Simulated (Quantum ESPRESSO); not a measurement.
# The (111) face of fcc Sr (6-atom slab): surface electronic structure

Wanted: the bands by layer, the work function or ionisation potential, and valence spectra of the (111) face of fcc Sr (6-atom slab).

Program: Quantum ESPRESSO 7.5. Level of theory: DFT, PBEsol, plane waves, ultrasoft GBRV pseudopotentials, scalar-relativistic. Results are calculated unless marked as measured.

## Step 1: The structure

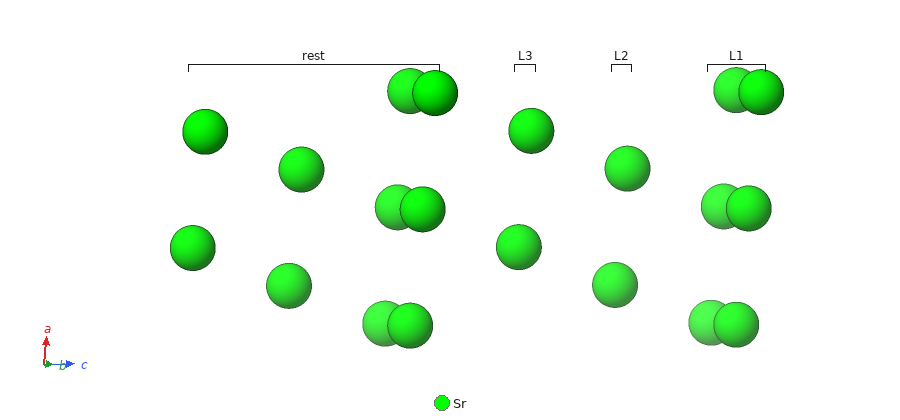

The starting structure, seen from the side, with the c axis across the page (strontium green). 2×1×1 cells are drawn. Some periodic images of atoms are drawn too.

The cell holds 6 atoms: 6 Sr. Cell: a = 4.303 Å, b = 4.303 Å, c = 30.565 Å, α = 90.0°, β = 90.0°, γ = 60.0°. It derives from Sr. How the cell was made: stoichiometric; both faces alike. Regions: L1, 1 atom (1 Sr); L2, 1 atom (1 Sr); L3, 1 atom (1 Sr); rest, 3 atoms (3 Sr). Vacuum lies along c.

Coordinates:

```cif
data_structure
_symmetry_space_group_name_H-M 'P 1'
_symmetry_Int_Tables_number 1
_cell_length_a 4.3025
_cell_length_b 4.3025
_cell_length_c 30.5650
_cell_angle_alpha 90.000
_cell_angle_beta 90.000
_cell_angle_gamma 60.000
_cell_volume 490.01
loop_
_atom_site_label
_atom_site_type_symbol
_atom_site_fract_x
_atom_site_fract_y
_atom_site_fract_z
_atom_site_occupancy
Sr1 Sr 0.00000 0.00000 0.78734 1
Sr2 Sr 0.33333 0.33333 0.67240 1
Sr3 Sr 0.66667 0.66667 0.55747 1
Sr4 Sr 0.00000 0.00000 0.44253 1
Sr5 Sr 0.33333 0.33333 0.32760 1
Sr6 Sr 0.66667 0.66667 0.21266 1
```

## Step 2: Relaxation

The cut or typed positions aren't at rest, and spectra shift with geometry, so the relaxation comes first. 2 atoms are held to stand for the bulk.

Contents of relax.in:

```
&control
  calculation = 'relax'
  prefix = 'pes'
  outdir = './tmp'
  pseudo_dir = './pp'
  tprnfor = .true.
  nstep = 45
  forc_conv_thr = 0.00117
/
&system
  ibrav = 0
  nat = 6
  ntyp = 1
  ecutwfc = 40.0
  ecutrho = 200.0
  occupations = 'smearing'
  nbnd = 38
  smearing = 'fd'
  degauss = 0.00367
/
&electrons
  conv_thr = 3.6e-08
  mixing_beta = 0.3
  electron_maxstep = 120
  mixing_mode = 'local-TF'
/
&ions
/
ATOMIC_SPECIES
Sr 87.6200 sr_pbesol_v1.uspp.F.UPF
CELL_PARAMETERS angstrom
 4.302532632 0.000000000 0.000000000
 2.151266316 3.726102560 0.000000000
 0.000000000 0.000000000 30.565015915
ATOMIC_POSITIONS crystal
Sr 0.000000000 0.000000000 0.787338570
Sr 0.333333333 0.333333333 0.672403142
Sr 0.666666667 0.666666667 0.557467714 0 0 0
Sr 1.000000000 0.000000000 0.442532286 0 0 0
Sr 0.333333333 0.333333333 0.327596858
Sr 0.666666667 0.666666667 0.212661430
K_POINTS automatic
12 12 1 0 0 0
```

Started as:

```bash
OMP_NUM_THREADS=1 mpirun -n 4 pw.x -nk 4 -in relax.in > relax.out
```

The program printed:

```text
Program PWSCF v.7.5 starts

     This program is part of the open-source Quantum ESPRESSO suite
     for quantum simulation of materials; please cite
         "P. Giannozzi et al., J. Phys.:Condens. Matter 21 395502 (2009);
         "P. Giannozzi et al., J. Phys.:Condens. Matter 29 465901 (2017);
         "P. Giannozzi et al., J. Chem. Phys. 152 154105 (2020);
          URL
     in publications or presentations arising from this work. More details at

     Parallel version (MPI & OpenMP), running on       4 processor cores
     Number of MPI processes:                 4
     Threads/MPI process:                     1

     MPI processes distributed on     1 nodes
     32805 MiB available memory on the printing compute node when the environment starts

     Current dimensions of program PWSCF are:
     Max number of different atomic species (ntypx) = 10
     Max number of k-points (npk) =  40000
     Max angular momentum in pseudopotentials (lmaxx) =  4
     Message from routine setup:
     using ibrav=0 with symmetry is DISCOURAGED, use correct ibrav instead

     K-points division:     npool     =       4
     Subspace diagonalization in iterative solution of the eigenvalue problem:
     a serial algorithm will be used

     G-vector sticks info
     --------------------
     sticks:   dense  smooth     PW     G-vecs:    dense   smooth      PW
     Sum         913     733    211               157953   113153   18397

     Using Slab Decomposition

     bravais-lattice index     =            0
     lattice parameter (alat)  =       8.1306  a.u.
     unit-cell volume          =    3306.7412 (a.u.)^3
     number of atoms/cell      =            6
     number of atomic types    =            1
     number of electrons       =        60.00
     number of Kohn-Sham states=           38
     kinetic-energy cutoff     =      40.0000  Ry
     charge density cutoff     =     200.0000  Ry
     scf convergence threshold =      3.6E-08
     mixing beta               =       0.3000
     number of iterations used =            8  local-TF  mixing
     energy convergence thresh.=      1.0E-04
     force convergence thresh. =      1.2E-03
     Exchange-correlation= SLA  PW   PSX  PSC
                           (   1   4  10   8   0   0   0)
     nstep                     =           45

     celldm(1)=   8.130608  celldm(2)=   0.000000  celldm(3)=   0.000000
     celldm(4)=   0.000000  celldm(5)=   0.000000  celldm(6)=   0.000000

     crystal axes: (cart. coord. in units of alat)
               a(1) = (   1.000000   0.000000   0.000000 )
               a(2) = (   0.500000   0.866025   0.000000 )
               a(3) = (   0.000000   0.000000   7.103959 )

     reciprocal axes: (cart. coord. in units 2 pi/alat)
               b(1) = (  1.000000 -0.577350  0.000000 )
               b(2) = (  0.000000  1.154701  0.000000 )
               b(3) = (  0.000000  0.000000  0.140767 )

     PseudoPot. # 1 for Sr read from file:
     ./pp/sr_pbesol_v1.uspp.F.UPF
     Pseudo is Ultrasoft + core correction, Zval = 10.0
     Generated by new atomic code, or converted to UPF format
     Using radial grid of  883 points,  6 beta functions with:
                l(1) =   0
                l(2) =   0
                l(3) =   1
                l(4) =   1
                l(5) =   2
                l(6) =   2
     Q(r) pseudized with  6 coefficients,  rinner =    1.400   1.400   1.400
                                                       1.400   1.400

     atomic species   valence    mass     pseudopotential
     Sr               10.00    87.62000     Sr( 1.00)

     12 Sym. Ops., with inversion, found ( 6 have fractional translation)

   Cartesian axes

     site n.     atom                  positions (alat units)
         1        Sr     tau(   1) = (   0.0000000   0.0000000   5.5932210  )
         2        Sr     tau(   2) = (   0.5000000   0.2886751   4.7767244  )
         3        Sr     tau(   3) = (   1.0000000   0.5773503   3.9602278  )
         4        Sr     tau(   4) = (   1.0000000   0.0000000   3.1437313  )
         5        Sr     tau(   5) = (   0.5000000   0.2886751   2.3272347  )
         6        Sr     tau(   6) = (   1.0000000   0.5773503   1.5107381  )

     number of k points=    19  Fermi-Dirac smearing, width (Ry)=  0.0037
                       cart. coord. in units 2pi/alat
        k(    1) = (   0.0000000   0.0000000   0.0000000), wk =   0.0138889
        k(    2) = (   0.0000000   0.0962250   0.0000000), wk =   0.0833333
        k(    3) = (   0.0000000   0.1924501   0.0000000), wk =   0.0833333
        k(    4) = (   0.0000000   0.2886751   0.0000000), wk =   0.0833333
        k(    5) = (   0.0000000   0.3849002   0.0000000), wk =   0.0833333
        k(    6) = (   0.0000000   0.4811252   0.0000000), wk =   0.0833333
        k(    7) = (   0.0000000  -0.5773503   0.0000000), wk =   0.0416667
        k(    8) = (   0.0833333   0.1443376   0.0000000), wk =   0.0833333
        k(    9) = (   0.0833333   0.2405626   0.0000000), wk =   0.1666667
        k(   10) = (   0.0833333   0.3367877   0.0000000), wk =   0.1666667
        k(   11) = (   0.0833333   0.4330127   0.0000000), wk =   0.1666667
        k(   12) = (   0.0833333  -0.6254628   0.0000000), wk =   0.1666667
        k(   13) = (   0.1666667   0.2886751   0.0000000), wk =   0.0833333
        k(   14) = (   0.1666667   0.3849002   0.0000000), wk =   0.1666667
        k(   15) = (   0.1666667  -0.6735753   0.0000000), wk =   0.1666667
        k(   16) = (   0.1666667  -0.5773503   0.0000000), wk =   0.0833333
        k(   17) = (   0.2500000  -0.7216878   0.0000000), wk =   0.0833333
        k(   18) = (   0.2500000  -0.6254628   0.0000000), wk =   0.1666667
        k(   19) = (   0.3333333  -0.5773503   0.0000000), wk =   0.0277778

     Dense  grid:   157953 G-vectors     FFT dimensions: (  45,  45, 270)

     Smooth grid:   113153 G-vectors     FFT dimensions: (  36,  36, 240)

     Estimated max dynamical RAM per process >     299.38 MB

     Estimated total dynamical RAM >       1.06 GB

     Check: negative core charge=   -0.000001

     Initial potential from superposition of free atoms

     starting charge      59.8154, renormalised to      60.0000

     negative rho (up, down):  3.854E-01 0.000E+00
     Starting wfcs are   78 randomized atomic wfcs

     total cpu time spent up to now is        4.9 secs

     per-process dynamical memory:   153.0 Mb

     Self-consistent Calculation

     iteration #  1     ecut=    40.00 Ry     beta= 0.30
     Davidson diagonalization with overlap
     ethr =  1.00E-02,  avg # of iterations =  2.0

[...]
Self-consistent Calculation

[...]
End of self-consistent calculation

[...]
-15.92
[... cut ...]
  -0.6146  -0.2317   0.3066   0.8893   1.3885   2.7453   2.9603
[...]
k = 0.0833-0.6255 0.0000 ( 14157 PWs)   bands (ev):

[...]
k = 0.1667-0.6736 0.0000 ( 14139 PWs)   bands (ev):

[...]
k = 0.1667-0.5774 0.0000 ( 14112 PWs)   bands (ev):

[...]
k = 0.2500-0.7217 0.0000 ( 14126 PWs)   bands (ev):

[...]
k = 0.2500-0.6255 0.0000 ( 14126 PWs)   bands (ev):

[...]
k = 0.3333-0.5774 0.0000 ( 14088 PWs)   bands (ev):

[...]
the Fermi energy is     2.6581 ev

!    total energy              =    -420.29706101 Ry
[...]
smearing contrib. (-TS)   =      -0.00507273 Ry
     internal energy E=F+TS    =    -420.29198828 Ry

     The total energy is F=E-TS. E is the sum of the following terms:
     one-electron contribution =    -967.84187003 Ry
     hartree contribution      =     484.13475839 Ry
     xc contribution           =    -107.89468573 Ry
     ewald contribution        =     171.30980909 Ry

     convergence has been achieved in  12 iterations

[...]
Forces acting on atoms (cartesian axes, Ry/au):

     atom    1 type  1   force =     0.00000000   -0.00000000   -0.00066197
     atom    2 type  1   force =     0.00000000    0.00000000   -0.00350071
     atom    3 type  1   force =     0.00000000   -0.00000000    0.00021520
     atom    4 type  1   force =    -0.00000000    0.00000000   -0.00021520
     atom    5 type  1   force =    -0.00000000   -0.00000000    0.00350071
     atom    6 type  1   force =     0.00000000    0.00000000    0.00066197

     Total force =     0.005038     Total SCF correction =     0.000046
     Energy error            =      1.5E-04 Ry
     Gradient error          =      3.5E-03 Ry/Bohr

     number of scf cycles    =  15
     number of bfgs steps    =  14

     energy             old  =    -420.2969148564 Ry
     energy             new  =    -420.2970610130 Ry

     CASE: energy            _new < energy            _old

     new trust radius        =       0.0281103786 bohr
     new conv_thr            =       0.0000000005 Ry

ATOMIC_POSITIONS (crystal)
Sr               0.0000000000       -0.0000000000        0.7811879515
Sr               0.3333333330        0.3333333330        0.6725273533
Sr               0.6666666670        0.6666666670        0.5574677140    0   0   0
Sr               1.0000000000        0.0000000000        0.4425322860    0   0   0
Sr               0.3333333330        0.3333333330        0.3274726467
Sr               0.6666666670        0.6666666670        0.2188120485

     XML data file
     NEW-OLD atomic charge density approx. for the potential

     Check: negative core charge=   -0.000001

[...]
per-process dynamical memory:   174.4 Mb

     Self-consistent Calculation

[...]
total energy              =    -420.29726835 Ry
     estimated scf accuracy    <       0.00000432 Ry

     iteration #  5     ecut=    40.00 Ry     beta= 0.30
     Davidson diagonalization with overlap
     ethr =  7.20E-09,  avg # of iterations =  2.8

     negative rho (up, down):  3.999E-01 0.000E+00

     total cpu time spent up to now is      782.0 secs

     total energy              =    -420.29726852 Ry
     estimated scf accuracy    <       0.00000065 Ry

     iteration #  6     ecut=    40.00 Ry     beta= 0.30
     Davidson diagonalization with overlap
     ethr =  1.08E-09,  avg # of iterations =  4.0

     negative rho (up, down):  3.999E-01 0.000E+00

     total cpu time spent up to now is      786.5 secs

     total energy              =    -420.29726858 Ry
     estimated scf accuracy    <       0.00000009 Ry

     iteration #  7     ecut=    40.00 Ry     beta= 0.30
     Davidson diagonalization with overlap
     ethr =  1.47E-10,  avg # of iterations =  3.9

     negative rho (up, down):  3.999E-01 0.000E+00

     total cpu time spent up to now is      791.2 secs

     total energy              =    -420.29726860 Ry
     estimated scf accuracy    <       0.00000008 Ry

     iteration #  8     ecut=    40.00 Ry     beta= 0.30
     Davidson diagonalization with overlap
     ethr =  1.31E-10,  avg # of iterations =  2.1

     negative rho (up, down):  3.999E-01 0.000E+00

     total cpu time spent up to now is      795.4 secs

     total energy              =    -420.29726861 Ry
     estimated scf accuracy    <       0.00000002 Ry

     iteration #  9     ecut=    40.00 Ry     beta= 0.30
     Davidson diagonalization with overlap
     ethr =  3.66E-11,  avg # of iterations =  3.2

     negative rho (up, down):  3.999E-01 0.000E+00

     total cpu time spent up to now is      799.7 secs

     total energy              =    -420.29726861 Ry
     estimated scf accuracy    <          6.2E-09 Ry

     iteration # 10     ecut=    40.00 Ry     beta= 0.30
     Davidson diagonalization with overlap
     ethr =  1.03E-11,  avg # of iterations =  3.6

     negative rho (up, down):  3.999E-01 0.000E+00

     total cpu time spent up to now is      804.2 secs

     total energy              =    -420.29726861 Ry
     estimated scf accuracy    <          1.6E-09 Ry

     iteration # 11     ecut=    40.00 Ry     beta= 0.30
     Davidson diagonalization with overlap
     ethr =  2.73E-12,  avg # of iterations =  4.2

     negative rho (up, down):  3.999E-01 0.000E+00

     total cpu time spent up to now is      808.8 secs

     total energy              =    -420.29726861 Ry
     estimated scf accuracy    <          1.0E-09 Ry

     iteration # 12     ecut=    40.00 Ry     beta= 0.30
     Davidson diagonalization with overlap
     ethr =  1.71E-12,  avg # of iterations =  2.6

     negative rho (up, down):  3.999E-01 0.000E+00

     total cpu time spent up to now is      812.5 secs

     End of self-consistent calculation

[...]
k = 0.0000 0.3849 0.0000 ( 14128 PWs)   bands (ev):

[...]
k = 0.0000 0.4811 0.0000 ( 14152 PWs)   bands (ev):

[...]
k = 0.0000-0.5774 0.0000 ( 14162 PWs)   bands (ev):

[...]
2.9201   3.0094   3.0170   3.2661   3.2663   3.6249

          k = 0.0833 0.1443 0.0000 ( 14087 PWs)   bands (ev):

[...]
3.2475   3.5838   3.9921   4.2922   4.3173   4.3919

          k = 0.0833 0.2406 0.0000 ( 14099 PWs)   bands (ev):

[...]
3.3160   3.5337   3.7909   3.8870   3.9269   4.0626

          k = 0.0833 0.3368 0.0000 ( 14124 PWs)   bands (ev):

[...]
3.3135   3.3386   3.4487   3.5095   3.5726   3.7148

          k = 0.0833 0.4330 0.0000 ( 14148 PWs)   bands (ev):

[...]
3.0456   3.1839   3.2662   3.2835   3.3774   3.5121

          k = 0.0833-0.6255 0.0000 ( 14157 PWs)   bands (ev):

[...]
2.9599   3.0196   3.1114   3.2739   3.2786   3.5723

          k = 0.1667 0.2887 0.0000 ( 14110 PWs)   bands (ev):

   -34.2148 -34.2148 -33.9339 -33.9297 -33.8431 -33.8431 -16.2710 -16.2710
   -16.1928 -16.1928 -16.1389 -16.1389 -15.9800 -15.9578 -15.9389 -15.9071
   -15.8917 -15.8816 -15.8470 -15.8454 -15.8379 -15.8341 -15.7977 -15.7973
     0.1647   0.3522   0.7023   1.1964   1.7503   2.2811   2.8062   3.1865
     3.3172   3.3980   3.5371   3.5584   3.6150   3.7936

          k = 0.1667 0.3849 0.0000 ( 14127 PWs)   bands (ev):

   -34.2131 -34.2131 -33.9316 -33.9284 -33.8414 -33.8414 -16.2660 -16.2660
   -16.2164 -16.2164 -16.1526 -16.1526 -15.9814 -15.9768 -15.9507 -15.9156
   -15.9049 -15.8938 -15.8664 -15.8635 -15.8383 -15.8367 -15.8107 -15.8099
     0.7233   0.8902   1.2071   1.6565   2.1557   2.6506   2.8503   3.0941
     3.1749   3.2407   3.2660   3.3640   3.3767   3.5319

          k
```

Elapsed: 19 min, on 4 MPI ranks of Intel Xeon Platinum 8488C (Sapphire Rapids), shared host.

Relaxation path:

```tsv
step	energy less that of the first step (eV)	largest force (eV/Å)
1	0.0000	0.1460
2	-0.0010	0.1441
3	-0.0021	0.1427
4	-0.0036	0.1390
5	-0.0058	0.1332
6	-0.0089	0.1246
7	-0.0130	0.1111
8	-0.0180	0.0901
9	-0.0228	0.0584
10	-0.0246	0.0989
11	-0.0250	0.0989
12	-0.0255	0.0988
13	-0.0264	0.0972
14	-0.0278	0.0943
15	-0.0298	0.0900
16	-0.0326	0.0835
17	-0.0363	0.0735
18	-0.0411	0.0571
19	-0.0459	0.0624
20	-0.0477	0.1010
21	-0.0477	0.0975
```

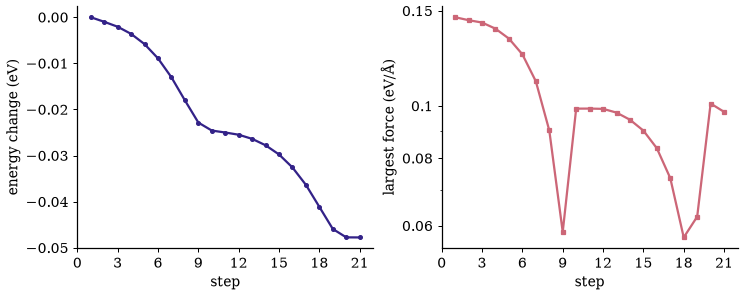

Energy and largest force along the relaxation.

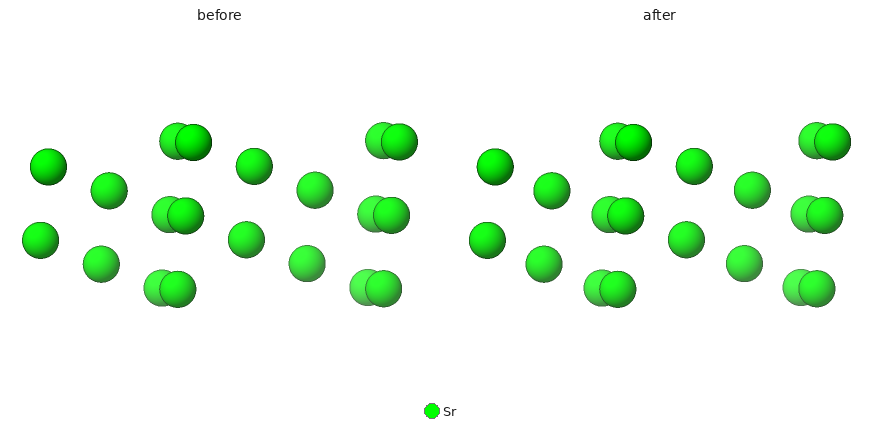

The structure before and after the relaxation, drawn at the same scale.

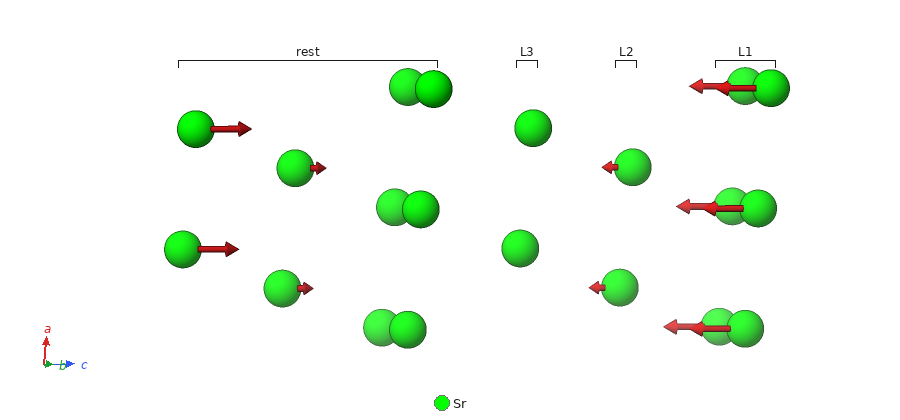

Displacements in the relaxation, exaggerated; the longest in the cell stands for 0.35 Å. 2×1×1 cells are drawn. Some periodic images of atoms are drawn too.

The atoms that moved most (Å):

```tsv
atom	dx	dy	dz	length
Sr6	0.000	0.000	0.348	0.348
Sr1	0.000	0.000	-0.348	0.348
Sr5	0.000	0.000	0.138	0.138
Sr2	0.000	0.000	-0.138	0.138
```

The relaxed structure:

```cif
data_structure
_symmetry_space_group_name_H-M 'P 1'
_symmetry_Int_Tables_number 1
_cell_length_a 4.3025
_cell_length_b 4.3025
_cell_length_c 30.5650
_cell_angle_alpha 90.000
_cell_angle_beta 90.000
_cell_angle_gamma 60.000
_cell_volume 490.01
loop_
_atom_site_label
_atom_site_type_symbol
_atom_site_fract_x
_atom_site_fract_y
_atom_site_fract_z
_atom_site_occupancy
Sr1 Sr 0.00000 0.00000 0.77595 1
Sr2 Sr 0.33333 0.33333 0.66789 1
Sr3 Sr 0.66667 0.66667 0.55747 1
Sr4 Sr 0.00000 0.00000 0.44253 1
Sr5 Sr 0.33333 0.33333 0.33211 1
Sr6 Sr 0.66667 0.66667 0.22405 1
```

Numbers from this step:

| Quantity | Value |
| --- | --- |
| free energy | -5718.4508 eV |
| Fermi energy | 2.658 eV |

The relaxation ends 8.0 meV an atom lower, with a reported largest force of 0.098 eV/Å.

[end of part 1 of 4]

[Logs are printed without paths, hosts, clocks, repeated set-up lines and the standing remarks that a program may print on its own settings, such as how far it seeks lower states.]

[Hosts, paths, dates, database ids (printed as entryN), source tags and the programs' standing remarks are cut or masked in the printed files.]

[Maps of the electrostatic potential energy from the unnamed code leave out the sawtooth potential of an applied field or a dipole correction, so their vacuum need not be flat; work functions include it.]
